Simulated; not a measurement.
**C₂H₄FNOS: single points with varied inputs**

Aim: run C₂H₄FNOS under a spread of inputs, and see what each costs and gives.

Program: an electronic-structure code, Gaussian basis. Level of theory: the settings change from run to run. These are calculated values, not measurements.

## (1) The relaxed structure

An earlier PBE0-D4 in a triple-zeta def2 set relaxation fixed the geometry.

SMILES `N/C(S)=C(\O)F`, 10 atoms, charge 0, spin multiplicity 1.

Atoms are counted from 1 here; the program's logs count them from 0.

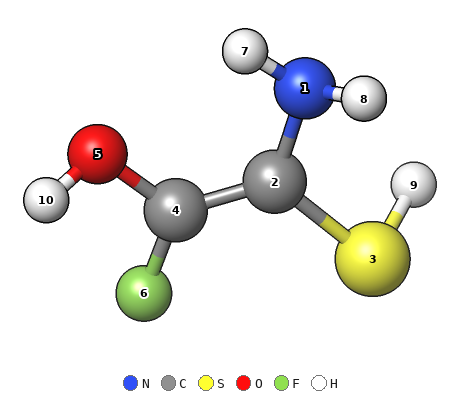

The geometry (nitrogen blue, carbon grey, sulfur yellow, oxygen red, fluorine green, hydrogen white); atoms are numbered from 1 in the order of the file.

Geometry (Å):

```xyz
10

N    -0.0799   -1.3136   -0.5579
C     0.1525   -0.2506    0.3246
S     0.7843   -0.6514    1.9079
C    -0.1197    1.0131    0.0024
O    -0.6007    1.3790   -1.1993
F    -0.0293    2.0278    0.8635
H    -0.3662   -0.9953   -1.4743
H     0.7172   -1.9328   -0.6233
H    -0.1751   -1.5432    2.2217
H    -0.2001    2.2160   -1.4622
```

## (2) PBE/def2-SVP

Set apart from the defaults: unrestricted orbitals, D4 dispersion.

Input file in.yaml:

```yaml
crystal:
  periodic: [false, false, false]
  atoms:
    - {symbol: N, position_ang: [-0.079859, -1.313642, -0.557891]}
    - {symbol: C, position_ang: [0.152469, -0.250650, 0.324581]}
    - {symbol: S, position_ang: [0.784262, -0.651419, 1.907948]}
    - {symbol: C, position_ang: [-0.119729, 1.013101, 0.002381]}
    - {symbol: O, position_ang: [-0.600654, 1.378974, -1.199328]}
    - {symbol: F, position_ang: [-0.029306, 2.027846, 0.863460]}
    - {symbol: H, position_ang: [-0.366164, -0.995347, -1.474270]}
    - {symbol: H, position_ang: [0.717238, -1.932765, -0.623253]}
    - {symbol: H, position_ang: [-0.175094, -1.543219, 2.221676]}
    - {symbol: H, position_ang: [-0.200063, 2.216023, -1.462204]}
basis:
  gaussian: {orbitals: def2-SVP}
magnetization: {spin_polarized: true, initial_magnetization: 0}
hamiltonian: {xc: {name: PBE}, dispersion: d4}
output: {forces: true}
```

Run with:

```console
> dft run in.yaml --threads 4 --pin off --events-out ev --progress --plain --max-ram 10444MiB
```

Standard output:

```text
Functional definition: PBE
  name "PBE"
  cite "Perdew, Burke & Ernzerhof, Phys. Rev. Lett. 77, 3865 (1996) doi:10.1103/PhysRevLett.77.3865"
  parent pbe
  parameter kappa = 0.804
  parameter beta = 0.06672455060314922
  exchange = pbe_x(kappa = kappa, mu = beta*pi^2/3)
  correlation = pbe_c(beta = beta)
1216 factors; their error is unknown
mean field evaluation 1: about -19194.8722 eV, gradient 4.8e1 eV
mean field evaluation 2: about -19166.2848 eV, gradient 8.9e1 eV
mean field evaluation 4: about -19203.9379 eV, gradient 8.0e0 eV
mean field evaluation 8: about -19204.2068 eV, gradient 2.7e-1 eV
mean field evaluation 16: about -19204.1303 eV, gradient 1.7e-3 eV
mean field -19204.13027463 eV, -705.7387705656 hartree, gradient 2.3e-5 eV, S^2 0.000000; 0 other end points of the search recorded, 0 dependent functions left out
the calculation of the forces begins
reference -19204.13030336 eV, -705.7387716215 hartree; 28, 28 occupied and 80, 80 virtual orbitals, 1216 factors
Total energy: -19204.35593356 eV, -705.7470633782 hartree
Atom 0 at    -0.079859    -1.313642    -0.557891 Å, force    -0.401816    -0.091128     0.404617 eV/Å
Atom 1 at     0.152469    -0.250650     0.324581 Å, force     0.177959    -1.090537     0.004226 eV/Å
Atom 2 at     0.784262    -0.651419     1.907948 Å, force     0.576580     0.247970     0.372409 eV/Å
Atom 3 at    -0.119729     1.013101     0.002381 Å, force    -0.124426     0.989541    -0.246630 eV/Å
Atom 4 at    -0.600654     1.378974    -1.199328 Å, force    -0.522790    -0.543409    -0.407491 eV/Å
Atom 5 at    -0.029306     2.027846     0.863460 Å, force     0.042727     0.504579     0.518222 eV/Å
Atom 6 at    -0.366164    -0.995347    -1.474270 Å, force    -0.188411     0.188414    -0.562865 eV/Å
Atom 7 at     0.717238    -1.932765    -0.623253 Å, force     0.518918    -0.416946    -0.057684 eV/Å
Atom 8 at    -0.175094    -1.543219     2.221676 Å, force    -0.386130    -0.372207     0.138137 eV/Å
Atom 9 at    -0.200063     2.216023    -1.462204 Å, force     0.307388     0.583724    -0.162942 eV/Å
Dipole moment:     0.100020     0.032432    -0.466464 e Å
```

It took 1.8 s on 4 threads of Arm Neoverse V1, shared host; peak memory 0.48 GiB.

Largest force 1.105 eV/Å, dipole 2.30 D, ⟨S²⟩ 0.000.

## (3) SVWN5/def2-SVP

Options: coordinates scaled by 1.05, finite nuclei.

Input file in.yaml:

```yaml
crystal:
  periodic: [false, false, false]
  atoms:
    - {symbol: N, position_ang: [-0.083852, -1.379324, -0.585786]}
    - {symbol: C, position_ang: [0.160092, -0.263182, 0.340810]}
    - {symbol: S, position_ang: [0.823475, -0.683990, 2.003346]}
    - {symbol: C, position_ang: [-0.125716, 1.063756, 0.002500]}
    - {symbol: O, position_ang: [-0.630687, 1.447922, -1.259294]}
    - {symbol: F, position_ang: [-0.030771, 2.129239, 0.906633]}
    - {symbol: H, position_ang: [-0.384472, -1.045115, -1.547983]}
    - {symbol: H, position_ang: [0.753100, -2.029403, -0.654416]}
    - {symbol: H, position_ang: [-0.183849, -1.620380, 2.332759]}
    - {symbol: H, position_ang: [-0.210066, 2.326824, -1.535314]}
basis:
  gaussian: {orbitals: def2-SVP, nuclear_model: gaussian}
hamiltonian: {xc: {name: SVWN5}}
output: {forces: true}
```

Same command.

Standard output:

```text
Functional definition: SVWN5
  name "SVWN5"
  cite "Dirac, Proc. Camb. Phil. Soc. 26, 376 (1930) doi:10.1017/S0305004100016108"
  cite "Slater, Phys. Rev. 81, 385 (1951) doi:10.1103/PhysRev.81.385"
  cite "Vosko, Wilk & Nusair, Can. J. Phys. 58, 1200 (1980) doi:10.1139/p80-159"
  exchange = slater_x
  correlation = vwn5_c
1216 factors; their error is unknown
mean field evaluation 1: about -19108.7103 eV, gradient 6.5e1 eV
mean field evaluation 2: about -19061.5869 eV, gradient 1.5e2 eV
mean field evaluation 4: about -19117.1286 eV, gradient 1.2e1 eV
mean field evaluation 8: about -19117.4052 eV, gradient 2.0e-1 eV
mean field evaluation 16: about -19117.3307 eV, gradient 4.3e-4 eV
mean field -19117.33070141 eV, -702.5489450846 hartree, gradient 4.4e-5 eV, S^2 0.000000; 0 other end points of the search recorded, 0 dependent functions left out
the calculation of the forces begins
reference -19117.33072917 eV, -702.5489461048 hartree; 28, 28 occupied and 80, 80 virtual orbitals, 1216 factors
Total energy: -19117.33072917 eV, -702.5489461048 hartree
Atom 0 at    -0.083852    -1.379324    -0.585786 Å, force     0.908043     1.639692     0.686837 eV/Å
Atom 1 at     0.160092    -0.263182     0.340810 Å, force    -0.381634     0.035572    -1.043752 eV/Å
Atom 2 at     0.823475    -0.683990     2.003346 Å, force    -1.270276    -0.095733    -1.448565 eV/Å
Atom 3 at    -0.125716     1.063756     0.002500 Å, force    -0.152627     0.392897    -0.204554 eV/Å
Atom 4 at    -0.630687     1.447922    -1.259294 Å, force     1.451729     0.123478     2.167601 eV/Å
Atom 5 at    -0.030771     2.129239     0.906633 Å, force    -0.216003    -2.190373    -1.747533 eV/Å
Atom 6 at    -0.384472    -1.045115    -1.547983 Å, force     0.381961    -0.210255     1.189295 eV/Å
Atom 7 at     0.753100    -2.029403    -0.654416 Å, force    -0.904438     0.885625     0.142268 eV/Å
Atom 8 at    -0.183849    -1.620380     2.332759 Å, force     0.618925     0.641811    -0.317206 eV/Å
Atom 9 at    -0.210066     2.326824    -1.535314 Å, force    -0.435679    -1.222716     0.575607 eV/Å
Dipole moment:     0.135722    -0.048628    -0.462171 e Å
```

Run time: 0.75 s. Hardware: 4 threads of Arm Neoverse V1, shared host; peak memory 0.48 GiB.

Largest force 2.810 eV/Å, dipole 2.33 D.

## (4) revPBE/6-31G*

Options: charge -1, multiplicity 2, D3(BJ) dispersion, the search for lower states set to full.

Input file in.yaml:

```yaml
crystal:
  periodic: [false, false, false]
  atoms:
    - {symbol: N, position_ang: [-0.079859, -1.313642, -0.557891]}
    - {symbol: C, position_ang: [0.152469, -0.250650, 0.324581]}
    - {symbol: S, position_ang: [0.784262, -0.651419, 1.907948]}
    - {symbol: C, position_ang: [-0.119729, 1.013101, 0.002381]}
    - {symbol: O, position_ang: [-0.600654, 1.378974, -1.199328]}
    - {symbol: F, position_ang: [-0.029306, 2.027846, 0.863460]}
    - {symbol: H, position_ang: [-0.366164, -0.995347, -1.474270]}
    - {symbol: H, position_ang: [0.717238, -1.932765, -0.623253]}
    - {symbol: H, position_ang: [-0.175094, -1.543219, 2.221676]}
    - {symbol: H, position_ang: [-0.200063, 2.216023, -1.462204]}
basis:
  gaussian: {orbitals: "6-31G*"}
total_charge: -1
magnetization: {spin_polarized: true, initial_magnetization: 1}
hamiltonian: {xc: {name: revPBE}, dispersion: d3bj}
scf: {lower_state_search: full}
output: {forces: true}
```

Same command.

Standard output:

```text
Functional definition: revPBE
  name "revPBE"
  cite "Zhang & Yang, Phys. Rev. Lett. 80, 890 (1998) doi:10.1103/PhysRevLett.80.890"
  cite "Perdew, Burke & Ernzerhof, Phys. Rev. Lett. 77, 3865 (1996) doi:10.1103/PhysRevLett.77.3865"
  parameter kappa = 1.245
  parameter beta = 0.06672455060314922
  exchange = pbe_x(kappa = kappa, mu = beta*pi^2/3)
  correlation = pbe_c(beta = beta)
1159 factors; their error is unknown
mean field evaluation 1: about -19212.6122 eV, gradient 3.7e1 eV
mean field evaluation 2: about -19185.2264 eV, gradient 7.9e1 eV
mean field evaluation 4: about -19216.6239 eV, gradient 1.8e1 eV
mean field evaluation 8: about -19219.2958 eV, gradient 1.4e0 eV
mean field evaluation 16: about -19219.2428 eV, gradient 2.0e-2 eV
mean field evaluation 32: about -19218.4398 eV, gradient 6.7e0 eV
mean field evaluation 64: about -19212.2428 eV, gradient 3.7e1 eV
mean field evaluation 96: about -19219.2586 eV, gradient 2.9e0 eV
mean field evaluation 128: about -19219.2427 eV, gradient 2.2e-1 eV
mean field evaluation 160: about -19219.2428 eV, gradient 6.0e-4 eV
mean field evaluation 192: about -19218.3417 eV, gradient 1.1e1 eV
mean field evaluation 224: about -19219.3174 eV, gradient 1.5e-1 eV
mean field evaluation 256: about -19219.2428 eV, gradient 6.9e-4 eV
mean field -19219.24284644 eV, -706.2941473358 hartree, gradient 2.5e-5 eV, S^2 0.752500; 14 other end points of the search recorded, 0 dependent functions left out
the calculation of the forces begins
reference -19219.24287997 eV, -706.2941485681 hartree; 29, 28 occupied and 73, 74 virtual orbitals, 1159 factors
Total energy: -19219.81669749 eV, -706.3152359732 hartree
Atom 0 at    -0.079859    -1.313642    -0.557891 Å, force    -1.019212    -1.052680    -0.282077 eV/Å
Atom 1 at     0.152469    -0.250650     0.324581 Å, force     0.062198    -0.305967     0.444196 eV/Å
Atom 2 at     0.784262    -0.651419     1.907948 Å, force     3.502943     1.057282     1.252339 eV/Å
Atom 3 at    -0.119729     1.013101     0.002381 Å, force    -1.173659    -0.560020    -0.948655 eV/Å
Atom 4 at    -0.600654     1.378974    -1.199328 Å, force    -1.628132    -2.439506     0.117083 eV/Å
Atom 5 at    -0.029306     2.027846     0.863460 Å, force     0.096800     1.446407     1.315538 eV/Å
Atom 6 at    -0.366164    -0.995347    -1.474270 Å, force     0.067813     0.286995    -0.481904 eV/Å
Atom 7 at     0.717238    -1.932765    -0.623253 Å, force     0.619242    -0.299781    -0.043901 eV/Å
Atom 8 at    -0.175094    -1.543219     2.221676 Å, force    -2.196452    -1.472684     0.145637 eV/Å
Atom 9 at    -0.200063     2.216023    -1.462204 Å, force     1.668460     3.339955    -1.518256 eV/Å
Dipole moment:    -0.037835     0.050911    -0.531232 e Å
```

Wall time 11 s (4 threads of Arm Neoverse V1, shared host); peak memory 0.48 GiB.

Largest force 4.030 eV/Å, ⟨S²⟩ 0.752.

## (5) wB97M-V/def2-TZVPP

Set apart from the defaults: coordinates scaled by 1.05, the search for lower states set to full.

Input file in.yaml:

```yaml
crystal:
  periodic: [false, false, false]
  atoms:
    - {symbol: N, position_ang: [-0.083852, -1.379324, -0.585786]}
    - {symbol: C, position_ang: [0.160092, -0.263182, 0.340810]}
    - {symbol: S, position_ang: [0.823475, -0.683990, 2.003346]}
    - {symbol: C, position_ang: [-0.125716, 1.063756, 0.002500]}
    - {symbol: O, position_ang: [-0.630687, 1.447922, -1.259294]}
    - {symbol: F, position_ang: [-0.030771, 2.129239, 0.906633]}
    - {symbol: H, position_ang: [-0.384472, -1.045115, -1.547983]}
    - {symbol: H, position_ang: [0.753100, -2.029403, -0.654416]}
    - {symbol: H, position_ang: [-0.183849, -1.620380, 2.332759]}
    - {symbol: H, position_ang: [-0.210066, 2.326824, -1.535314]}
basis:
  gaussian: {orbitals: def2-TZVPP}
hamiltonian: {xc: {name: wB97M-V}}
scf: {lower_state_search: full}
output: {forces: true}
```

Same command.

Standard output:

```text
Functional definition: wB97M-V
  name "wB97M-V"
  cite "Mardirossian & Head-Gordon, J. Chem. Phys. 144, 214110 (2016) doi:10.1063/1.4952647"
  cite "Becke, J. Chem. Phys. 107, 8554 (1997) doi:10.1063/1.475007"
  cite "Vydrov & Van Voorhis, J. Chem. Phys. 133, 244103 (2010) doi:10.1063/1.3521275"
  # Of w^i u^j: cxij and so on, Table III.
  parameter omega = 0.3/bohr
  parameter cx = 0.15
  parameter cx01 = 1.007
  parameter cx10 = 0.259
  parameter css00 = 0.443
  parameter css04 = -1.437
  parameter css10 = -4.535
  parameter css20 = -3.390
  parameter css43 = 4.278
  parameter cos00 = 1.000
  parameter cos10 = 1.358
  parameter cos20 = 2.924
  parameter cos21 = -8.812
  parameter cos60 = -1.390
  parameter cos61 = 9.142
  parameter b = 6.0
  parameter c = 0.01
  gx(w, u) = 1 - cx + cx01*u + cx10*w
  gss(w, u) = css00 + css04*u^4 + css10*w + css20*w^2 + css43*w^4*u^3
  gos(w, u) = cos00 + cos10*w + (cos20 + cos21*u)*w^2 + (cos60 + cos61*u)*w^6
  exchange = spin_sum(e_x_unif_sr(omega)*gx(b97_w, b97_u_x)) + cx*exact_x_sr(omega) + exact_x_lr(omega)
  correlation = spin_sum(e_c_pw_mod_same_spin*gss(b97_w, b97_u_same))
      + integral(e_c_pw_mod_opposite_spin*gos(b97_w_opposite, b97_u_opposite)) + vv10(b, c)
1349 factors; their error is unknown
291 factors; integrals over basis functions are off by at most 1.2e-5 eV
mean field evaluation 1: about -19222.6682 eV, gradient 5.3e1 eV
mean field evaluation 2: about -19222.6685 eV, gradient 5.5e1 eV
mean field evaluation 4: about -19227.6753 eV, gradient 2.2e0 eV
mean field evaluation 8: about -19227.6946 eV, gradient 6.7e-2 eV
mean field evaluation 16: about -19227.7034 eV, gradient 4.0e-4 eV
mean field -19227.70342345 eV, -706.6050678064 hartree, gradient 5.5e-5 eV, S^2 0.000000; 0 other end points of the search recorded, 0 dependent functions left out
the calculation of the forces begins
reference -19227.70346691 eV, -706.6050694033 hartree; 28, 28 occupied and 225, 225 virtual orbitals, 1349 factors
Total energy: -19227.70346691 eV, -706.6050694033 hartree
Atom 0 at    -0.083852    -1.379324    -0.585786 Å, force     1.008055     0.891940    -0.341093 eV/Å
Atom 1 at     0.160092    -0.263182     0.340810 Å, force    -0.458465     1.625733    -0.849597 eV/Å
Atom 2 at     0.823475    -0.683990     2.003346 Å, force    -1.695197    -0.601835    -1.194501 eV/Å
Atom 3 at    -0.125716     1.063756     0.002500 Å, force     0.180527    -1.278734     0.168989 eV/Å
Atom 4 at    -0.630687     1.447922    -1.259294 Å, force     1.556516     1.069406     1.510065 eV/Å
Atom 5 at    -0.030771     2.129239     0.906633 Å, force    -0.167776    -1.827502    -1.531273 eV/Å
Atom 6 at    -0.384472    -1.045115    -1.547983 Å, force     0.689124    -0.475461     1.795256 eV/Å
Atom 7 at     0.753100    -2.029403    -0.654416 Å, force    -1.435490     1.385195     0.123939 eV/Å
Atom 8 at    -0.183849    -1.620380     2.332759 Å, force     1.081669     1.084408    -0.462261 eV/Å
Atom 9 at    -0.210066     2.326824    -1.535314 Å, force    -0.758964    -1.873150     0.780477 eV/Å
Dipole moment:     0.157965    -0.040567    -0.428119 e Å
```

It took 12 s on 4 threads of Arm Neoverse V1, shared host; peak memory 0.9 GiB.

Largest force 2.418 eV/Å, dipole 2.20 D.

## (6) B3LYP5/aug-pcseg-2

Input file in.yaml:

```yaml
crystal:
  periodic: [false, false, false]
  atoms:
    - {symbol: N, position_ang: [-0.079859, -1.313642, -0.557891]}
    - {symbol: C, position_ang: [0.152469, -0.250650, 0.324581]}
    - {symbol: S, position_ang: [0.784262, -0.651419, 1.907948]}
    - {symbol: C, position_ang: [-0.119729, 1.013101, 0.002381]}
    - {symbol: O, position_ang: [-0.600654, 1.378974, -1.199328]}
    - {symbol: F, position_ang: [-0.029306, 2.027846, 0.863460]}
    - {symbol: H, position_ang: [-0.366164, -0.995347, -1.474270]}
    - {symbol: H, position_ang: [0.717238, -1.932765, -0.623253]}
    - {symbol: H, position_ang: [-0.175094, -1.543219, 2.221676]}
    - {symbol: H, position_ang: [-0.200063, 2.216023, -1.462204]}
basis:
  gaussian: {orbitals: aug-pcseg-2}
hamiltonian: {xc: {name: B3LYP5}}
output: {forces: true}
```

The command is unchanged.

Standard output:

```text
Functional definition: B3LYP5
  name "B3LYP5"
  cite "Stephens, Devlin, Chabalowski & Frisch, J. Phys. Chem. 98, 11623 (1994) doi:10.1021/j100096a001"
  cite "Becke, Phys. Rev. A 38, 3098 (1988) doi:10.1103/PhysRevA.38.3098"
  cite "Lee, Yang & Parr, Phys. Rev. B 37, 785 (1988) doi:10.1103/PhysRevB.37.785"
  cite "Vosko, Wilk & Nusair, Can. J. Phys. 58, 1200 (1980) doi:10.1139/p80-159"
  parameter a0 = 0.2
  parameter ax = 0.72
  parameter ac = 0.81
  exchange = (1 - a0 - ax)*slater_x + ax*b88_x + a0*exact_x
  correlation = (1 - ac)*vwn5_c + ac*lyp_c
1557 factors; their error is unknown
mean field evaluation 1: about -19215.5550 eV, gradient 7.6e1 eV
mean field evaluation 2: about -19191.5204 eV, gradient 1.2e2 eV
mean field evaluation 4: about -19226.2825 eV, gradient 1.1e1 eV
mean field evaluation 8: about -19226.4761 eV, gradient 2.6e-1 eV
mean field evaluation 16: about -19226.5108 eV, gradient 5.5e-4 eV
mean field -19226.51080276 eV, -706.5612398044 hartree, gradient 2.7e-5 eV, S^2 0.000000; 0 other end points of the search recorded, 0 dependent functions left out
the calculation of the forces begins
reference -19226.51112117 eV, -706.5612515056 hartree; 28, 28 occupied and 344, 344 virtual orbitals, 1557 factors
Total energy: -19226.51112117 eV, -706.5612515056 hartree
Atom 0 at    -0.079859    -1.313642    -0.557891 Å, force     0.007117    -0.140474    -0.198095 eV/Å
Atom 1 at     0.152469    -0.250650     0.324581 Å, force    -0.059522     0.201025    -0.043650 eV/Å
Atom 2 at     0.784262    -0.651419     1.907948 Å, force     0.139340    -0.095976     0.339654 eV/Å
Atom 3 at    -0.119729     1.013101     0.002381 Å, force     0.049677    -0.400601    -0.016073 eV/Å
Atom 4 at    -0.600654     1.378974    -1.199328 Å, force    -0.089055     0.145302    -0.303969 eV/Å
Atom 5 at    -0.029306     2.027846     0.863460 Å, force     0.029531     0.397204     0.309290 eV/Å
Atom 6 at    -0.366164    -0.995347    -1.474270 Å, force    -0.009631    -0.057470    -0.026837 eV/Å
Atom 7 at     0.717238    -1.932765    -0.623253 Å, force    -0.026424    -0.058567    -0.030312 eV/Å
Atom 8 at    -0.175094    -1.543219     2.221676 Å, force    -0.005278    -0.039692     0.045532 eV/Å
Atom 9 at    -0.200063     2.216023    -1.462204 Å, force    -0.035755     0.049249    -0.075539 eV/Å
Dipole moment:     0.127964     0.024979    -0.439262 e Å
```

It took 12 s on 4 threads of Arm Neoverse V1, shared host; peak memory 1.6 GiB.

Largest force 0.504 eV/Å, dipole 2.20 D.

## (7) r2SCAN0/cc-pVTZ

This run has unrestricted orbitals, D3(BJ) with three-body dispersion, high accuracy.

Edit in.yaml of step 6 so:

```diff
@@ -14,4 +14,6 @@
 basis:
-  gaussian: {orbitals: aug-pcseg-2}
-hamiltonian: {xc: {name: B3LYP5}}
+  gaussian: {orbitals: cc-pVTZ}
+magnetization: {spin_polarized: true, initial_magnetization: 0}
+hamiltonian: {xc: {name: r2SCAN0}, dispersion: d3bjatm}
+accuracy: high
 output: {forces: true}
```

The command is unchanged.

Standard output:

```text
Functional definition: r2SCAN0
  name "r2SCAN0"
  cite "Bursch, Neugebauer, Ehlert & Grimme, J. Chem. Phys. 156, 134105 (2022) doi:10.1063/5.0086040"
  cite "Furness, Kaplan, Ning, Perdew & Sun, J. Phys. Chem. Lett. 11, 8208 (2020) doi:10.1021/acs.jpclett.0c02405"
  cite "Furness, Kaplan, Ning, Perdew & Sun, J. Phys. Chem. Lett. 11, 9248 (2020) doi:10.1021/acs.jpclett.0c03077"
  parent r2scan
  parameter a = 0.25
  parameter k0 = 0.174
  parameter k1 = 0.065
  parameter a1 = 4.9479
  exchange = (1 - a)*r2scan_x(k0 = k0, k1 = k1, a1 = a1) + a*exact_x
  correlation = r2scan_c
4328 factors; integrals over basis functions are off by at most 2.3e-8 eV
mean field evaluation 1: about -19218.5872 eV, gradient 4.2e1 eV
mean field evaluation 2: about -19214.1878 eV, gradient 5.2e1 eV
mean field evaluation 4: about -19224.9344 eV, gradient 2.7e0 eV
mean field evaluation 8: about -19225.0664 eV, gradient 2.8e-1 eV
mean field evaluation 16: about -19225.0667 eV, gradient 8.5e-5 eV
mean field -19225.06672819 eV, -706.5081710429 hartree, gradient 1.6e-8 eV, S^2 0.000000; 0 other end points of the search recorded, 0 dependent functions left out
the calculation of the forces begins
reference -19225.06672998 eV, -706.5081711083 hartree; 28, 28 occupied and 212, 212 virtual orbitals, 4328 factors
Total energy: -19225.13798652 eV, -706.5107897380 hartree
Atom 0 at    -0.079859    -1.313642    -0.557891 Å, force     0.066573    -0.047805    -0.144167 eV/Å
Atom 1 at     0.152469    -0.250650     0.324581 Å, force    -0.067022     0.281851    -0.178344 eV/Å
Atom 2 at     0.784262    -0.651419     1.907948 Å, force    -0.071224    -0.070165     0.061405 eV/Å
Atom 3 at    -0.119729     1.013101     0.002381 Å, force     0.026286    -0.109222     0.073417 eV/Å
Atom 4 at    -0.600654     1.378974    -1.199328 Å, force     0.178092     0.234155     0.062805 eV/Å
Atom 5 at    -0.029306     2.027846     0.863460 Å, force    -0.014728    -0.193940    -0.177802 eV/Å
Atom 6 at    -0.366164    -0.995347    -1.474270 Å, force     0.092278    -0.056336     0.218940 eV/Å
Atom 7 at     0.717238    -1.932765    -0.623253 Å, force    -0.164772     0.173401    -0.002444 eV/Å
Atom 8 at    -0.175094    -1.543219     2.221676 Å, force     0.075834     0.062424    -0.020819 eV/Å
Atom 9 at    -0.200063     2.216023    -1.462204 Å, force    -0.121317    -0.274364     0.107010 eV/Å
Dipole moment:     0.110372     0.022527    -0.474059 e Å
```

Run time: 40 s. Hardware: 4 threads of Arm Neoverse V1, shared host; peak memory 2.2 GiB.

Largest force 0.340 eV/Å, dipole 2.34 D, ⟨S²⟩ 0.000.

(Part 1 of 2 ends here.)
